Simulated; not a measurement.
**Te2Mo (model structure): what the settings do to the optical spectrum**

Settings are changed, step by step, from a base run on Te2Mo (model structure). The cell was made here by substitution or stacking, whether or not such a phase is known.

Program: an electronic-structure code. Level of theory: DFT, PBE, plane-wave PAW, default files, scalar-relativistic, independent-particle optical response without local fields. Results are calculated unless marked as measured.

### Step 1. Set-up

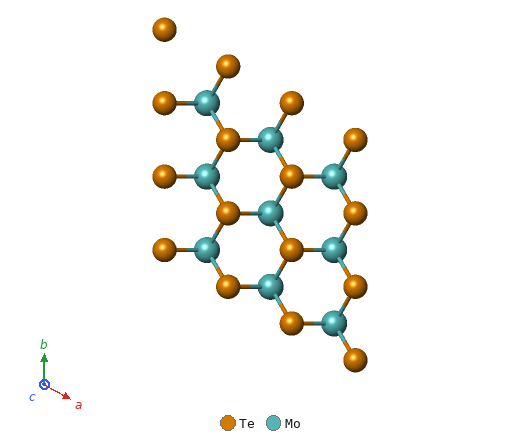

The starting structure, seen from above (tellurium orange, molybdenum teal). 3×3×1 cells are drawn. Bonds to atoms that aren't drawn are left out. Some periodic images of atoms are drawn too.

The cell holds 3 atoms: 2 Te and 1 Mo. Cell: a = 3.502 Å, b = 3.502 Å, c = 30.855 Å, α = 90.0°, β = 90.0°, γ = 120.0°. All W replaced by Mo in a single layer of Te2W. Vacuum lies along c. The height across the vacuum is the one that the program set for its solve, not the one typed.

### Step 2. Relaxation

The structure was built or cut out here, so it is relaxed before any spectrum is computed.

This step: DFT, PBE, plane-wave PAW, default files, scalar-relativistic, relaxation.

Contents of input.yaml:

```yaml
crystal:
  lattice:
    - [3.50206483, 0.0, 0.0]
    - [-1.75103241, 3.03287711, 0.0]
    - [0.0, 0.0, 19.58657358]
  atoms:
    - { symbol: Te, position: [0.0, 0.0, 0.59005189] }
    - { symbol: Te, position: [0.0, 0.0, 0.40994811] }
    - { symbol: Mo, position: [0.66666667, 0.33333333, 0.5] }
  periodic: [true, true, false]
kpoints:
  mp_grid: { grid: [9, 9, 1] }
scf:
  occupations: { method: fermi_dirac, width: 0.05 }
hamiltonian:
  xc: pbe
  pseudopotentials: { kind: paw }
output:
  forces: true
  stress: true
relax:
  f_tol: 0.02
  max_steps: 50
  cell: {}
```

Command:

```console
$ dft run input.yaml --threads 4 --pin off --max-ram 8192MiB --backend cpu --events-out ev --progress --plain --runs-dir out
```

Numbers of over 12 decimals in the logs are rounded to 6 here.

The program printed:

```text
[...]
cell:  # Å, volume = 337.7944 Å³
    - [3.555466, -2.9307698456474147e-9, 0.0]
    - [-1.777733, 3.079124, 0.0]
    - [0.0, 0.0, 30.855232]
  atoms:
    - { symbol: Te, position: [-8.635067971604496e-17, 6.167905696957429e-17, 0.375973] }
    - { symbol: Te, position: [-8.635067971604496e-17, 6.167905696957429e-17, 0.258816] }
    - { symbol: Mo, position: [0.666667, 0.333333, 0.317395] }
[key lines of the parts left out:]
SCF converged after 7 iterations
Free energy (F): -18916.729457 eV
Fermi energy:    -4.330547 eV
P = ½ c Tr σ = -0.0080 N/m
```

It took 12 s on 4 threads of Intel Xeon Platinum 8375C at 2.90GHz (Ice Lake), shared host; peak memory 0.67 GiB.

With the open boundary the program solves in a cell lengthened to 30.9 Å along the normal; volumes below are of that cell.

Step by step:

```csv
step,energy less that of the first step (eV),largest force component (eV/Å),volume (Å³)
1,0.0000,0.9339,327.72
2,0.1708,1.5713,334.46
3,-0.0712,0.1706,338.80
4,-0.0737,0.0045,337.79
5*,-0.0741,0.0044,337.79
```

Relaxation steps marked * repeat the geometry before them on a plane-wave basis chosen anew for their cell, so energy and pressure can jump there. Relaxation step 2 was tried and not accepted.

Forces are held to the 12 operations that the run works with; a distortion that breaks them can't arise in this run.

```
cell as run  before  after  change
      a (Å)   3.502  3.555  +1.5 %
      b (Å)   3.502  3.555  +1.5 %
```

The atoms that moved most (Å, along periodic axes as changes of fractional coordinates times the final cell, across vacuum about the mean position):

```
atom     dx     dy      dz  length
 Te2  0.000  0.000  -0.044   0.044
 Te1  0.000  0.000   0.044   0.044
```

Final coordinates:

```xyz
3
Lattice="3.5555 0.0000 0.0000 -1.7777 3.0791 0.0000 0.0000 0.0000 30.8552" Properties=species:S:1:pos:R:3
Te    0.0000    0.0000   11.6007
Te    0.0000    0.0000    7.9858
Mo    1.7777    1.0264    9.7933
```

The relaxation ends with a largest force component of 0.0044 eV/Å.

### Step 3. Spectrum

With the density converged, the vertical transitions are summed over the zone.

This step: DFT, PBE, plane-wave PAW, default files, scalar-relativistic, independent-particle optical response without local fields.

Contents of input.yaml:

```yaml
crystal:
  lattice:
    - [3.5554659682, -2.9e-09, 0.0]
    - [-1.7777329816, 3.0791238522, 0.0]
    - [0.0, 0.0, 18.61]
  atoms:
    - { symbol: Te, position: [0.0, 0.0, 0.5971223416] }
    - { symbol: Te, position: [0.0, 0.0, 0.4028776584] }
    - { symbol: Mo, position: [0.6666666667, 0.3333333333, 0.5] }
kpoints:
  mp_grid: { grid: [9, 9, 1] }
scf:
  occupations: { method: fixed }
hamiltonian:
  xc: pbe
  pseudopotentials: { kind: paw }
output:
  optics:
    e_range: [0, 12]
    de: 0.05
    sigma: 0.1
    nscf_kmesh: { grid: [15, 15, 1] }
    bands: { spectra_wanted_up_to: 12 }
```

The program printed:

```text
[...]
Crystal: 3 atoms, lattice volume = 203.737 Å³
Basis set: ecut = 420 eV, 3945 PW (Γ)
Bands: 28, of which v1, the nominal top of the filled ones, is band 23 counted from 1 (22 counted from 0)
[...]
k-points: 12 of 81 (time reversal used)
[...]
SCF 1 converged in 10 iterations: F = -18916.729527 eV  dr2 = 6.35e-12
[...]
SCF converged after 10 iterations
Free energy (F): -18916.729527 eV
[...]
Fermi energy:    1.452555 eV
[...]
(head of the table of spectra)
# eps_inf(xx yy zz) = 8.407315 8.407315 4.467366
# eps_inf_bands = all
# eps_inf_summed_bands(xx yy zz) = 8.352350 8.352350 4.415549
# eps_inf_completed(xx yy zz) = 8.407315 8.407315 4.467366
# k_sum = mesh_cells
# eps2_relative_error = 0.0012
# eps_inf_relative_error = 0.0038
# f_sum_n_eff(xx yy zz) = 24.299634 24.299634 24.640652 of n_electrons = 46.000000
# f_sum_n_eff_momentum_only(xx yy zz) = 17.984826 17.984826 18.119162
# n_bands = 58
# n_bands_set_by = photon_energy
# valid_up_to_ev = 16.551342
# evaluated_top_ev = 80.650000
# all_electron_strengths = true
# band_completion = completed
# lanczos_steps = 9
# wanted_up_to_ev = 12.000000
# change_inside_cells = 0.0007 (estimated)
```

Wall time 18 s (4 threads); peak memory 1.2 GiB; 70 s of CPU time.

Read-outs, printed or worked out from the files:

```
static polarisability along x                         : 10.97 Å
onset (0.5 % absorbance, or the direct gap if higher) : 1.077 eV
strongest absorbance peak                             : 4.893 eV
peak absorbance                                       : 24.60 %
least direct gap on the mesh                          : 1.077 eV
bands summed                                          : 58
spectra valid up to                                   : 16.55 eV
program's estimate of the k-sum error in Im epsilon   : 0.12 %
electrons in the f-sum                                : 24.30
```

The absorbance of the free sheet, E ∥ x or y has structure finer than the step of the table below, so its rows give means over 0.5 eV, whole bins alone (the curve runs from 0 to 12 eV). Peaks (eV: height): 1.75: 18.8, 2.95: 22.4, 3.55: 22.6, 4.90: 24.6, 6.85: 8.29, 7.85: 14.8, 8.45: 21.6.

Table of absorbance of the free sheet, E ∥ x or y by photon energy; means over each step:

| photon energy (eV) | absorbance of the free sheet, E ∥ x or y (%) |
| --- | --- |
| 0.5 | 0 |
| 1.0 | 1.49 |
| 1.5 | 7.92 |
| 2.0 | 11.5 |
| 2.5 | 13.3 |
| 3.0 | 21.1 |
| 3.5 | 19.6 |
| 4.0 | 14.9 |
| 4.5 | 18.1 |
| 5.0 | 18.8 |
| 5.5 | 7.03 |
| 6.0 | 6.63 |
| 6.5 | 6.24 |
| 7.0 | 6.15 |
| 7.5 | 8.94 |
| 8.0 | 13.5 |
| 8.5 | 19.5 |
| 9.0 | 15.2 |
| 9.5 | 12.4 |
| 10.0 | 9.77 |
| 10.5 | 8.36 |
| 11.0 | 8.82 |
| 11.5 | 6.51 |

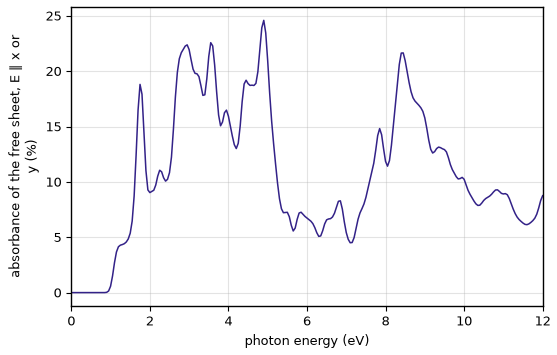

Absorbance of the free sheet, E ∥ x or y, plotted against photon energy.

### Step 4. Biaxial strain, x -2.0 %, y -2.0 %

Deforming the cell changes overlaps and with them gaps and oscillator strengths.

Edit input.yaml of step 3 so:

```diff
@@ -2,4 +2,4 @@
   lattice:
-    - [3.5554659682, -2.9e-09, 0.0]
-    - [-1.7777329816, 3.0791238522, 0.0]
+    - [3.4843566488, -2.9e-09, 0.0]
+    - [-1.7421783219, 3.0175413752, 0.0]
     - [0.0, 0.0, 18.61]
```

The program printed:

```text
[...]
Crystal: 3 atoms, lattice volume = 195.669 Å³
Basis set: ecut = 420 eV, 3789 PW (Γ)
Bands: 28, of which v1, the nominal top of the filled ones, is band 23 counted from 1 (22 counted from 0)
[...]
k-points: 12 of 81 (time reversal used)
[...]
SCF 1 converged in 10 iterations: F = -18916.690638 eV  dr2 = 8.46e-12
[...]
SCF converged after 10 iterations
Free energy (F): -18916.690638 eV
[...]
Fermi energy:    1.735067 eV
[...]
(head of the table of spectra)
# eps_inf(xx yy zz) = 8.263224 8.263224 4.527925
# eps_inf_bands = all
# eps_inf_summed_bands(xx yy zz) = 8.206843 8.206843 4.474480
# eps_inf_completed(xx yy zz) = 8.263224 8.263224 4.527925
# k_sum = mesh_cells
# eps2_relative_error = 0.0014
# eps_inf_relative_error = 0.0038
# f_sum_n_eff(xx yy zz) = 24.387952 24.387952 24.716659 of n_electrons = 46.000000
# f_sum_n_eff_momentum_only(xx yy zz) = 18.028881 18.028881 18.162700
# n_bands = 57
# n_bands_set_by = photon_energy
# valid_up_to_ev = 16.330672
# evaluated_top_ev = 80.850000
# all_electron_strengths = true
# band_completion = completed
# lanczos_steps = 9
# wanted_up_to_ev = 12.000000
# change_inside_cells = 0.0007 (estimated)
```

Run time: 18 s. Hardware: 4 threads; peak memory 1.1 GiB; 68 s of CPU time.

Read-outs, printed or worked out from the files:

```
static polarisability along x                         : 10.76 Å
onset (0.5 % absorbance, or the direct gap if higher) : 1.222 eV
strongest absorbance peak                             : 3.663 eV
peak absorbance                                       : 24.59 %
least direct gap on the mesh                          : 1.222 eV
bands summed                                          : 57
spectra valid up to                                   : 16.33 eV
program's estimate of the k-sum error in Im epsilon   : 0.14 %
electrons in the f-sum                                : 24.39
```

The atoms keep their fractional positions in the strained cell; they aren't relaxed.

The absorbance of the free sheet has structure finer than the step of the table below, so its rows give means over 0.5 eV, whole bins alone (the curve runs from 0 to 12 eV). Peaks (eV: height): base run 1.75: 18.8, 2.95: 22.4, 3.55: 22.6, 4.90: 24.6, 6.85: 8.29, 7.85: 14.8, 8.45: 21.6; biaxial strain, x -2.0 %, y -2.0 % 1.80: 23.2, 3.65: 24.5, 5.00: 23.2, 7.80: 14.7, 8.50: 20.0.

The runs together. Table of absorbance of the free sheet by photon energy; means over each step:

```
photon energy (eV)  base run (%)  biaxial strain, x -2.0 %, y -2.0 % (%)
               0.5             0                                       0
               1.0          1.49                                   0.398
               1.5          7.92                                    7.89
               2.0          11.5                                    11.4
               2.5          13.3                                    10.8
               3.0          21.1                                    21.0
               3.5          19.6                                    22.0
               4.0          14.9                                    16.3
               4.5          18.1                                    18.2
               5.0          18.8                                    20.8
               5.5          7.03                                    10.7
               6.0          6.63                                    6.94
               6.5          6.24                                    7.24
               7.0          6.15                                    6.77
               7.5          8.94                                    7.88
               8.0          13.5                                    12.6
               8.5          19.5                                    19.2
               9.0          15.2                                    17.1
               9.5          12.4                                    13.4
              10.0          9.77                                    11.0
              10.5          8.36                                    7.93
              11.0          8.82                                    8.49
              11.5          6.51                                    7.69
```

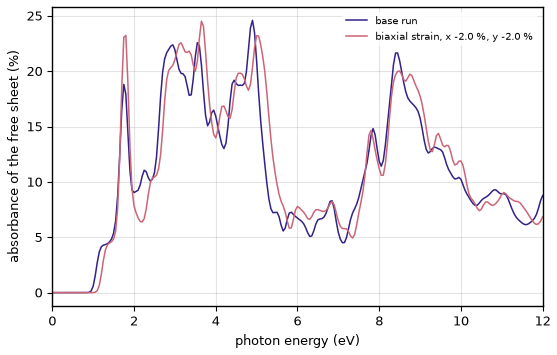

Absorbance of the free sheet against photon energy.

The static polarisability goes from 11.0 to 10.8 Å, the least direct gap goes from 1.08 to 1.22 eV, the onset goes from 1.08 to 1.22 eV and the strongest peak, at 4.89 eV before, now lies at 3.66 eV (another peak of like height takes the lead), at about the same cost.

### Step 5. Summary of results

- static polarisability along x: 11.0 Å
- onset (0.5 % absorbance, or the direct gap if higher): 1.08 eV
- strongest absorbance peak: 4.89 eV
- peak absorbance: 24.6 %

The static polarisability moves in “biaxial strain, x -2.0 %, y -2.0 %” (-2 %). Lines 0.1 eV wide carry a tail of absorption under the direct gap, past the threshold already at 0.99 eV. Excitons and phonon-assisted transitions are missing, and so are local fields; PBE gaps are as a rule too small, which pulls the onset down and the polarisability up. In the base run ε includes the program's bounded estimate of what the bands above those summed add. Spin-orbit coupling is left out although heavy atoms are present. In the base run the cell is 18.6 Å high, and the in-plane polarisability is (ε − 1) times that height over 4π; a run in another cell uses its own height.

[Logs are printed without paths, hosts, clocks, repeated set-up lines and the standing remarks that a program may print on its own settings, such as how far it seeks lower states.]

[Hosts, paths, dates, database ids (printed as entryN), source tags and the programs' standing remarks are cut or masked in the printed files.]
